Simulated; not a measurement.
# CH5AlOS: inputs that go wrong

Aim: try 3 inputs for CH5AlOS as typed, read how each ends, and find what has to change.

The runs use an electronic-structure code, Gaussian basis; the settings change from run to run.

### 1 The molecule

An earlier PBE0-D4 in a triple-zeta def2 set relaxation fixed the geometry.

SMILES `C[S][AlH][OH]`, 9 atoms, charge 0, spin multiplicity 1.

Atoms are counted from 1 here; the program's logs count them from 0.

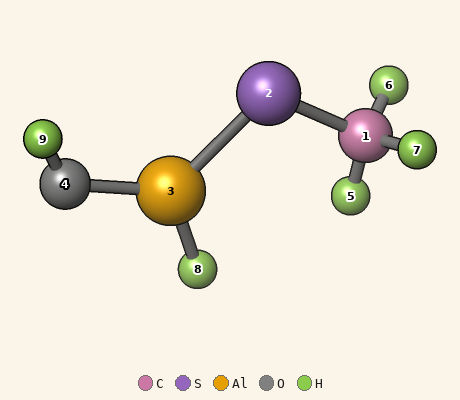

The structure; carbon pink, sulfur purple, aluminium amber, oxygen grey, hydrogen green; atoms are numbered from 1 in the order of the file.

Coordinates:

```
C    -0.0088    1.0066   -1.4611
S     0.1735    1.1524    0.3473
Al   -0.0113   -0.9335    0.9250
O     0.0856   -1.3969    2.5476
H    -0.1432   -0.0297   -1.7727
H    -0.8754    1.5868   -1.7747
H     0.8856    1.4068   -1.9362
H    -0.2397   -2.0397   -0.1724
H     0.2222   -0.7994    3.2802
```

### 2 Attempt 1

Input file in.yaml:

```yaml
crystal:
  periodic: [true, true, true]
  atoms:
    - {symbol: C, position_ang: [-0.008787, 1.006634, -1.461057]}
    - {symbol: S, position_ang: [0.173520, 1.152442, 0.347275]}
    - {symbol: Al, position_ang: [-0.011282, -0.933488, 0.924982]}
    - {symbol: O, position_ang: [0.085625, -1.396872, 2.547620]}
    - {symbol: H, position_ang: [-0.143213, -0.029744, -1.772745]}
    - {symbol: H, position_ang: [-0.875415, 1.586824, -1.774651]}
    - {symbol: H, position_ang: [0.885573, 1.406830, -1.936228]}
    - {symbol: H, position_ang: [-0.239697, -2.039658, -0.172429]}
    - {symbol: H, position_ang: [0.222177, -0.799368, 3.280234]}
basis:
  gaussian: {orbitals: def2-TZVPD}
total_charge: -1
magnetization: {spin_polarized: true, initial_magnetization: 1}
hamiltonian: {xc: {name: wB97M-V}, pseudopotentials: {relativity: scalar}}
scf: {lower_state_search: full}
output: {forces: true}
```

On the command line:

```
$ dft run in.yaml --threads 2 --pin off --events-out ev --progress --plain --max-ram 4352MiB
```

Output:

```text
Error: YAML parse error: error: line 2 column 3: crystal: missing field `lattice` (a structure is typed as `lattice` and `atoms`, a molecule's as `atoms` in Å alone, or read from a run's directory, `checkpoint`)
 --> <input>:2:3
  |
1 | crystal:
2 |   periodic: [true, true, true]
  |   ^ crystal: missing field `lattice` (a structure is typed as `lattice` and `atoms`, a molecule's as `atoms` in Å alone, or read from a run's directory, `checkpoint`)
3 |   atoms:
4 |     - {symbol: C, position_ang: [-0.008787, 1.006634, -1.461057]}
  |
```

Run time: 0.05 s. Hardware: 2 threads of Arm Neoverse V1, shared host.

**Diagnosis.** Refused before any calculation. The molecule is marked periodic without a cell. It also asks for charge -1 and multiplicity 2, another species or state than the molecule above. To mend it, set periodic to false, or give a lattice, and set charge and spin to those of the species named.

### 3 Attempt 2

Input file in.yaml:

```yaml
crystal:
  periodic: [false, false, false]
  atoms:
    - {symbol: C, position_ang: [0.038803, 1.876862, -2.818786]}
    - {symbol: S, position_ang: [0.300481, 2.174872, 0.696845]}
    - {symbol: Al, position_ang: [-0.153330, -1.778105, 1.802726]}
    - {symbol: O, position_ang: [0.169699, -2.570370, 4.745453]}
    - {symbol: H, position_ang: [-0.202686, -0.089378, -3.329180]}
    - {symbol: H, position_ang: [-1.722052, 2.966193, -3.361664]}
    - {symbol: H, position_ang: [1.665243, 2.594294, -3.716138]}
    - {symbol: H, position_ang: [-0.520269, -3.926255, -0.327636]}
    - {symbol: H, position_ang: [0.417672, -1.564770, 6.228767]}
basis:
  gaussian: {orbitals: def2-SVP, final_grid: {core_spheres: 20, valence_spheres: 16, degree: 47}}
hamiltonian: {xc: {name: B3LYP5}}
```

The command is unchanged.

Output, shortened:

```text
Functional definition: B3LYP5
  name "B3LYP5"
  cite "Stephens, Devlin, Chabalowski & Frisch, J. Phys. Chem. 98, 11623 (1994) doi:10.1021/j100096a001"
  cite "Becke, Phys. Rev. A 38, 3098 (1988) doi:10.1103/PhysRevA.38.3098"
  cite "Lee, Yang & Parr, Phys. Rev. B 37, 785 (1988) doi:10.1103/PhysRevB.37.785"
  cite "Vosko, Wilk & Nusair, Can. J. Phys. 58, 1200 (1980) doi:10.1139/p80-159"
[...]
851 factors; integrals over basis functions are off by at most 1.0e-3 eV
[...]
mean field -20559.00176634 eV, -755.5293795212 hartree, gradient 3.5e-6 eV, S^2 0.000000; 10 other end points of the search recorded, 0 dependent functions left out
reference -20559.00217790 eV, -755.5293946458 hartree; 24, 24 occupied and 65, 65 virtual orbitals, 851 factors
Total energy: -20559.00217790 eV, -755.5293946458 hartree
```

Wall time 8 s (2 threads of Arm Neoverse V1, shared host).

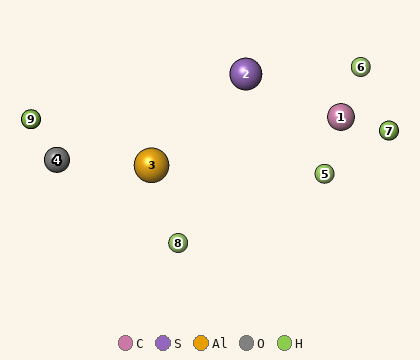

The geometry of this input.

Diagnosis: The run converged, but a converged run isn't a right one. The coordinates are in bohr but typed as ångström. The shortest distance is 1.81 Å (O4–H9), against 0.96 Å in the relaxed molecule. Its energy is no property of the relaxed molecule. To mend it, take the coordinates from the file in ångström.

### 4 Attempt 3

Input file in.yaml:

```yaml
crystal:
  periodic: [false, false, false]
  atoms:
    - {symbol: C, position_ang: [-0.104071, 1.000747, -1.544289]}
    - {symbol: S, position_ang: [0.231161, 1.209817, 0.358601]}
    - {symbol: Al, position_ang: [-0.128083, -1.016983, 0.918740]}
    - {symbol: O, position_ang: [0.105042, -1.440369, 2.532691]}
    - {symbol: H, position_ang: [-0.142390, 0.078241, -1.944733]}
    - {symbol: H, position_ang: [-0.917316, 1.491113, -1.802033]}
    - {symbol: H, position_ang: [0.943090, 1.487188, -1.855122]}
    - {symbol: H, position_ang: [-0.240926, -2.127491, -0.318743]}
    - {symbol: H, position_ang: [0.243527, -0.917736, 3.337305]}
basis:
  gaussian: {orbitals: cc-pVTZ, fitting: {mean_field: def2-universal-jkfit}}
hamiltonian: {xc: {name: LC-wPBE}}
relax: {f_tol: 0.001, max_steps: 1}
output: {forces: true}
```

Same command.

Output:

```text
Functional definition: LC-wPBE
  name "LC-wPBE"
  cite "Vydrov & Scuseria, J. Chem. Phys. 125, 234109 (2006) doi:10.1063/1.2409292"
  cite "Heyd & Scuseria, J. Chem. Phys. 120, 7274 (2004) doi:10.1063/1.1668634"
  cite "Ernzerhof & Perdew, J. Chem. Phys. 109, 3313 (1998) doi:10.1063/1.476928"
  cite "Perdew, Burke & Ernzerhof, Phys. Rev. Lett. 77, 3865 (1996) doi:10.1103/PhysRevLett.77.3865"
  parent pbe
  parameter omega = 0.4/bohr
  exchange = pbe_x_sr(omega) + exact_x_lr(omega)
  correlation = pbe_c
498 factors; integrals over basis functions are off by at most 1.2e0 eV
498 factors; integrals over basis functions are off by at most 1.3e-4 eV
mean field evaluation 1: about -20588.1811 eV, gradient 5.8e1 eV
mean field evaluation 2: about -20587.2315 eV, gradient 6.5e1 eV
mean field evaluation 4: about -20593.9613 eV, gradient 2.0e0 eV
mean field evaluation 8: about -20593.9732 eV, gradient 4.1e-2 eV
mean field evaluation 16: about -20593.9732 eV, gradient 3.0e-5 eV
mean field -20593.97317209 eV, -756.8145549778 hartree, gradient 3.0e-5 eV, S^2 0.000000; 0 other end points of the search recorded, 0 dependent functions left out
the calculation of the forces begins
reference -20593.97317209 eV, -756.8145549781 hartree; 24, 24 occupied and 174, 174 virtual orbitals, 498 factors
relax step   1: F+E_penalty+E_count = -20593.97317209 eV  Δ(F+E_penalty+E_count) = +0.000e0 eV  max|allowed force component| = 7.238e0 eV/Å  Δτ_max = 0.0000 Å  (28 SCF iters, accepted)
Error: geometry relaxation did not converge after 1 steps: max|allowed force component| = 7.24e0 eV/Å (threshold 1.0e-3). Raise `relax.max_steps` over both its present limit and 1, loosen `relax.f_tol`, or start from a geometry closer to equilibrium. Where this run's directory can be resumed (`checkpoint.write`), a resume goes on for up to `relax.max_steps` more
```

Run time: 3.6 s. Hardware: 2 threads of Arm Neoverse V1, shared host; peak memory 0.34 GiB.

Diagnosis: The run did not converge. The relaxation is allowed too few steps for its threshold. The start was also shaken off the relaxed geometry, so there is far to go. Fix: raise relax.max_steps.

### 5 How the tries ended

```csv
attempt,level,ended,cause,time
1,wB97M-V/def2-TZVPD,refused,the molecule is marked periodic without a cell,0.05 s
2,B3LYP5/def2-SVP,converged,the coordinates are in bohr but typed as ångström,8 s
3,LC-wPBE/cc-pVTZ,not converged,the relaxation is allowed too few steps for its threshold,3.6 s
```

1 refused, 1 converged, 1 not converged. A refusal costs next to no computing time. The dangerous case is the input that converges on a wrong geometry, charge, spin, basis or grid: often only a look at the input shows it.
